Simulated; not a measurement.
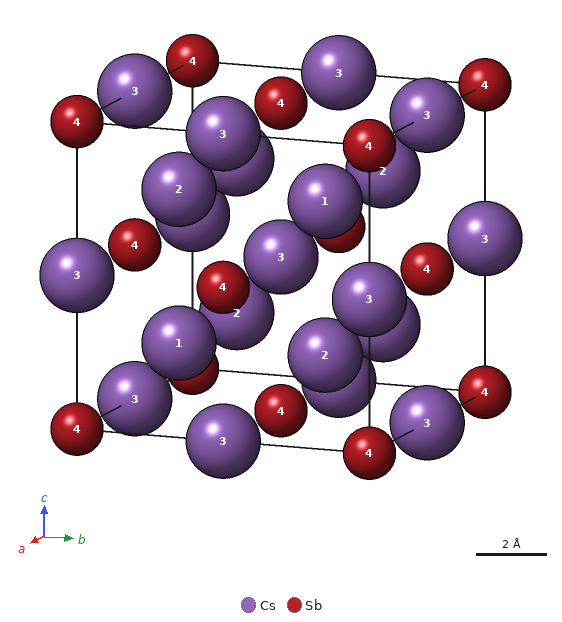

Figure 1. The input geometry (spheres-only view of the cell 4 times as large as that of the calculation, set on its symmetry axes, seen slightly off an axis; atoms are numbered from 1 in the order of the input).

Single-point calculation of Cs₃Sb

The run: single-point calculation of Cs₃Sb (Fm-3m, 4 atoms in the cell). Method and program: DFT, PBEsol, all-electron LAPW, scalar-relativistic; levels and slopes on a fine mesh, no spin polarisation.

The structure derives from a Materials Project entry. Figures and captions count atoms from 1; the log counts them from 0 in places.

## The input
```yaml
crystal:
  lattice:
    - [4.51507686473, 4.51507686473, 0.0]
    - [-4.51507686473, 4.51507686473, 0.0]
    - [0.0, 4.51507686473, 4.51507686473]
  atoms:
    - { symbol: Cs, position: [0.75, 0.25, 0.5] }
    - { symbol: Cs, position: [0.25, 0.75, 0.5] }
    - { symbol: Cs, position: [0.5, 0.5, 0.0] }
    - { symbol: Sb, position: [0.0, 0.0, 0.0] }
kpoints:
  mp_grid: { grid: [4, 4, 4] }
scf:
  occupations: { method: fixed }
hamiltonian:
  xc: pbesol
  pseudopotentials: { kind: all_electron, lapw: { basis_error: 0.001 } }
output:
  forces: true
  stress: true
  eigenvalues: true
  eigenstates:
    nscf_kmesh: { grid: [6, 6, 6] }
    de_dk: true
    e_range: [-9, 10.85326161123]
checkpoint:
  write: ck
  write_wavefunctions: false
```

Hardware: 1 thread of Intel Xeon (Sapphire Rapids), 64 GiB of memory available, shared host.

Launched with:
```bash
dft run input.yaml --threads 1 --pin off --max-ram 3072MiB --backend cpu --events-out ev --progress --plain --runs-dir out
```

## Output
```
LAPW: plane waves up to 5.024 Å⁻¹, error target 1.0e-3 eV per atom; small_component_spin mean_spin; Sb in spheres of 1.971 Å, 23 of its electrons in bands, Dirac shells []; Cs in spheres of 1.939 Å, 25 of its electrons in bands, Dirac shells [] (how accurate: hamiltonian.pseudopotentials.lapw.basis_error, Limitations)
Engine: dft, x86_64-unknown-linux-gnu
Pseudopotentials: kind: all_electron
Pseudopotential: Cs, LAPW, valence charge 25, lapw/all_electron/scalar/gaussian/Cs, Koelling and Harmon's equation, gaussian nucleus
Pseudopotential: Sb, LAPW, valence charge 23, lapw/all_electron/scalar/gaussian/Sb, Koelling and Harmon's equation, gaussian nucleus
Functional definition: PBEsol
  exchange = pbesol_x
  correlation = pbesol_c
davidson cushion auto → on  (no smearing: the cushion is to keep the highest requested band from converging to the state above it; pin scf.eigensolver.cushion to override)
Crystal: 4 atoms, lattice volume = 184.088 Å³
Basis set: ecut = 96.15298927734084 eV, 411 PW (Γ), exchange–correlation at level 2
Bands: 59, of which v1, the nominal top of the filled ones, is band 49 counted from 1 (48 counted from 0)
Symmetry: 48 space group operations
Space group: Fm-3m (ITA 225), of the structure as read, at distance tolerance 5.7e-5 Å
k-points: 8 of 64
Non-local potential: Cs, projectors of the file, none
Non-local potential: Sb, projectors of the file, none
Initial density: superposition of atomic densities (chi_scale 0.1, normalization cell, long waves kept (reshape's long-wave potential 0.00 eV rms))
Initial wavefunctions: plane waves of lowest kinetic energy (no species holds an atomic orbital)
Functional: x = pbesol(κ = 0.804, μ = 0.12345679012345678), c = pbesol(β = 0.046)
iter 1 solved again at ethr=3.31e-3 eV; its pass at ethr=1.00e-1 eV (dr2=3.25e0 eV) is discarded
SCF iter   1: F=—  HF=-811696.491445 eV  |F-HF|=—  |Δ(HF+E_count)|=         —  Δρ=1.83e-2  dr2=3.25e0  ethr=3.31e-3  ⟨swp⟩=2.0  Hψ=2888  notcnv=0
preconditioner: auto → Resta (q_TF=auto, 2.456 Å⁻¹)  ε∞=2.8  [insulator: Δε(μ)=1.929 eV  Ē_g=10.500 eV  n_scr=58 (ndim 8)  ℏωp=14.0 eV  f_vac=0.000  ε∞_Penn≈2.8]
SCF iter   2: F=—  HF=-811695.268319 eV  |F-HF|=—  |Δ(HF+E_count)|=    1.22e0  Δρ=6.73e-3  dr2=4.44e-1  ethr=3.31e-3  ⟨swp⟩=2.8  Hψ=1530  notcnv=0
SCF iter   3: F=—  HF=-811695.210216 eV  |F-HF|=—  |Δ(HF+E_count)|=   5.81e-2  Δρ=4.33e-3  dr2=1.88e-1  ethr=4.53e-4  ⟨swp⟩=2.0  Hψ=1596  notcnv=0
iter 4 solved again at ethr=2.44e-6 eV; its pass at ethr=1.92e-4 eV (dr2=2.39e-3 eV) is discarded
SCF iter   4: F=—  HF=-811695.196357 eV  |F-HF|=—  |Δ(HF+E_count)|=         —  Δρ=1.02e-3  dr2=2.40e-3  ethr=2.44e-6  ⟨swp⟩=3.0  Hψ=2572  notcnv=0
the basis was enlarged: its passes take 525.0 KiB over the memory plan, 1 of 1 planned eigensolver slots
SCF iter   5: F=—  HF=-811695.188207 eV  |F-HF|=—  |Δ(HF+E_count)|=   8.15e-3  Δρ=2.96e-4  dr2=2.31e-4  ethr=2.44e-6  ⟨swp⟩=3.0  Hψ=1701  notcnv=0
SCF iter   6: F=—  HF=-811695.188281 eV  |F-HF|=—  |Δ(HF+E_count)|=   7.41e-5  Δρ=1.05e-4  dr2=3.65e-5  ethr=2.36e-7  ⟨swp⟩=3.0  Hψ=1708  notcnv=0
SCF iter   7: F=—  HF=-811695.188332 eV  |F-HF|=—  |Δ(HF+E_count)|=   5.14e-5  Δρ=4.28e-5  dr2=7.11e-6  ethr=3.72e-8  ⟨swp⟩=3.0  Hψ=1693  notcnv=0
SCF iter   8: F=—  HF=-811695.188337 eV  |F-HF|=—  |Δ(HF+E_count)|=   5.11e-6  Δρ=5.79e-6  dr2=1.39e-7  ethr=7.25e-9  ⟨swp⟩=3.0  Hψ=1719  notcnv=0
SCF iter   9: F=—  HF=-811695.188337 eV  |F-HF|=—  |Δ(HF+E_count)|=   2.98e-8  Δρ=2.24e-6  dr2=2.94e-8  ethr=1.41e-10  ⟨swp⟩=3.0  Hψ=1697  notcnv=0
SCF iter  10: F=—  HF=-811695.188337 eV  |F-HF|=—  |Δ(HF+E_count)|=   2.21e-9  Δρ=6.63e-7  dr2=1.50e-9  ethr=3.00e-11  ⟨swp⟩=3.0  Hψ=1703  notcnv=0
SCF iter  11: F=—  HF=-811695.188337 eV  |F-HF|=—  |Δ(HF+E_count)|=  4.66e-10  Δρ=2.49e-7  dr2=2.68e-10  ethr=6.84e-12 (applied; sched 1.53e-12)  ⟨swp⟩=3.0  Hψ=1644  notcnv=0
SCF iter  12: F=—  HF=-811695.188337 eV  |F-HF|=—  |Δ(HF+E_count)|=  5.82e-10  Δρ=8.02e-8  dr2=3.41e-11  ethr=6.61e-12 (applied; sched 1.00e-12)  ⟨swp⟩=2.0  Hψ=1608  notcnv=0
SCF iter  13: F=-811695.188337 eV  HF=-811695.188337 eV  |F-HF|=4.66e-10  |Δ(HF+E_count)|=  5.82e-10  Δρ=2.64e-8  dr2=5.02e-12  ethr=6.61e-12 (applied; sched 1.00e-12)  ⟨swp⟩=2.0  Hψ=1608  notcnv=0
SCF 1 converged in 13 iterations: F = -811695.188337 eV  dr2 = 5.02e-12
```

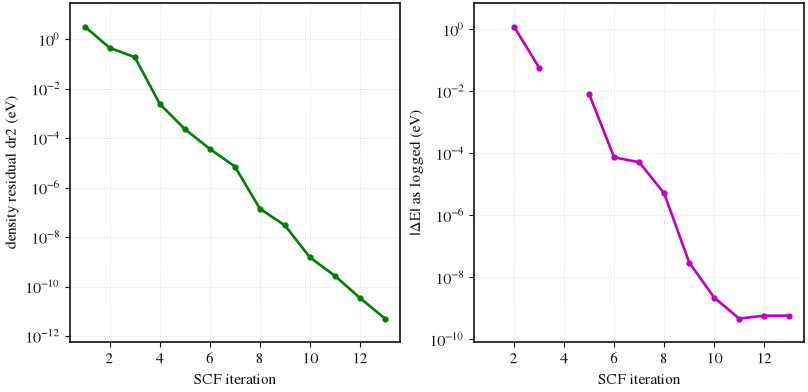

Figure 2. Convergence of the self-consistent field: density residual dr2 and size of the energy change against the SCF iteration. The residual falls at every step.

```
NSCF: frozen V_eff on 16 k-points
SCF converged after 13 iterations
Free energy (F): -811695.188337 eV
Harris-Foulkes:  -811695.188337 eV  (|F-HF|=4.66e-10)
Internal energy: -811695.188337 eV  (E = F + TS)
E sigma→0 (E₀):  -811695.188337 eV
Fermi energy:    8.968330 eV
--- Per-component energies (eV) ---
  E_band       = -5492.324333
  E_kinetic    = 861206.226445
  E_xc         = -20033.252536
  E_electrostatic = -1652868.162246  (all electrons and nuclei)
  E_smearing   = -0.000000  (= −TS)
  E_closure    = 0.000000  (closes the sum)
  E_atoms      = -811686.309087  (free atoms, spherical and without spin; not in F)
  Σ components = -811695.188337   (vs F -811695.188337, Δ=0.00e0)
  Basis errors (estimates in eV, not in F): energy 3.3e-4 per atom: plane waves 2.9e-4 (1.5e-4 summed), levels above the bands 0.0e0, relativity 1.9e-9, radial functions 4.5e-5, core shells 3.4e-7; eigenvalues (radial functions only) 9.2e-7; not estimated: angular momenta, meshes, grids; target (lapw.basis_error) 1.0e-3; muffin-tin radii Sb 1.971 Å, Cs 1.939 Å
--- Forces (eV/Å), atoms counted from 1 ---
  atom   1  Cs     0.00000000    -0.00000000    -0.00000000
  atom   2  Cs     0.00000000    -0.00000000     0.00000000
  atom   3  Cs    -0.00000000     0.00000000     0.00000000
  atom   4  Sb    -0.00000000    -0.00000000     0.00000000
  max |Σ_I F_I| component: 1.85e-17 eV/Å
--- Stress (GPa, compression-positive) ---
       -0.003840      -0.000000       0.000000
       -0.000000      -0.003840       0.000000
        0.000000       0.000000      -0.003840
  P = ⅓ Tr σ = -0.0038 GPa (-0.038 kbar)
--- Band table (eV; the first three rows and the last of 8) ---
  k-point 0: bands = ["-148.0931", "-148.0931", "-148.0931", "-147.1663", "-147.1663", "-147.1663", "-147.1663", "-147.1663", "-147.1663", "-133.1106", "-86.1301", "-86.1301", "-86.1301", "-61.7571", "-61.7571", "-61.7571", "-61.7526", "-61.7526", "-60.8318", "-60.8318", "-60.8318", "-60.8318", "-60.8298", "-60.8298", "-60.8298", "-60.8298", "-60.8298", "-60.8298", "-18.0221", "-18.0221", "-18.0221", "-18.0181", "-18.0181", "-14.4165", "-13.4963", "-13.4503", "-1.3748", "-1.3748", "-1.3748", "-0.5665", "-0.5665", "-0.5665", "-0.0645", "-0.0645", "-0.0645", "1.6472", "8.5097", "8.5097", "8.5097", "9.8199", "10.0149", "10.0149", "12.3176", "12.3176", "12.3176", "14.1987", "14.1987", "14.1987", "14.5384"]
  k-point 1: bands = ["-148.0931", "-148.0931", "-148.0931", "-147.1663", "-147.1663", "-147.1663", "-147.1663", "-147.1663", "-147.1663", "-133.1106", "-86.1301", "-86.1301", "-86.1301", "-61.7571", "-61.7571", "-61.7571", "-61.7526", "-61.7526", "-60.8318", "-60.8318", "-60.8318", "-60.8318", "-60.8298", "-60.8298", "-60.8298", "-60.8298", "-60.8298", "-60.8298", "-18.0222", "-18.0221", "-18.0221", "-18.0181", "-18.0180", "-14.4021", "-13.5007", "-13.4633", "-1.4979", "-1.4979", "-1.3265", "-0.4658", "-0.4263", "-0.4263", "-0.3547", "-0.0584", "-0.0584", "1.8727", "7.8417", "8.7225", "8.7225", "10.4209", "10.8268", "11.1072", "11.6256", "12.0070", "12.0070", "12.6765", "13.5486", "13.5486", "13.5723"]
  k-point 2: bands = ["-148.0931", "-148.0931", "-148.0931", "-147.1663", "-147.1663", "-147.1663", "-147.1663", "-147.1663", "-147.1663", "-133.1106", "-86.1301", "-86.1301", "-86.1301", "-61.7571", "-61.7571", "-61.7571", "-61.7526", "-61.7526", "-60.8318", "-60.8318", "-60.8318", "-60.8318", "-60.8298", "-60.8298", "-60.8298", "-60.8298", "-60.8298", "-60.8298", "-18.0222", "-18.0221", "-18.0221", "-18.0181", "-18.0180", "-14.3875", "-13.5052", "-13.4762", "-1.6011", "-1.6011", "-1.2421", "-0.8147", "-0.1832", "-0.1832", "-0.1772", "-0.1772", "-0.1250", "1.9668", "8.1014", "8.9683", "8.9683", "10.0815", "10.4632", "11.4352", "11.6797", "11.6797", "11.8602", "12.2197", "13.6598", "13.7176", "13.7176"]
  k-point 7: bands = ["-148.0931", "-148.0931", "-148.0931", "-147.1663", "-147.1663", "-147.1663", "-147.1663", "-147.1663", "-147.1663", "-133.1106", "-86.1301", "-86.1301", "-86.1301", "-61.7571", "-61.7571", "-61.7571", "-61.7526", "-61.7526", "-60.8318", "-60.8318", "-60.8318", "-60.8318", "-60.8298", "-60.8298", "-60.8298", "-60.8298", "-60.8298", "-60.8298", "-18.0222", "-18.0222", "-18.0221", "-18.0181", "-18.0180", "-14.3875", "-13.4908", "-13.4908", "-1.6429", "-1.4265", "-1.4265", "-0.6505", "-0.3135", "-0.1808", "-0.1808", "-0.1559", "-0.1467", "1.9774", "8.4212", "8.4212", "8.7594", "10.6998", "11.0901", "11.0901", "11.6106", "11.8591", "12.5555", "12.5555", "13.1691", "13.2412", "13.2412"]
--- Fermi surface from the table of eigenstates not read: on its mesh, or on one of the eight of every second point, the electrons fill whole bands (an insulator's do; a metal wants a denser output.eigenstates.nscf_kmesh) ---
```

## Key numbers

```csv
quantity,value
outcome,converged
space group (tolerance 0.01 Å),Fm-3m (225)
electrons in bands (core shells apart),98
free energy,−811695.1883 eV
Fermi energy,8.968 eV
gap on the k-point mesh,0.85 eV
pressure,0.00 GPa
largest force (length of the vector),under 0.001 eV/Å
wall time,20 s
peak memory,0.36 GiB
```
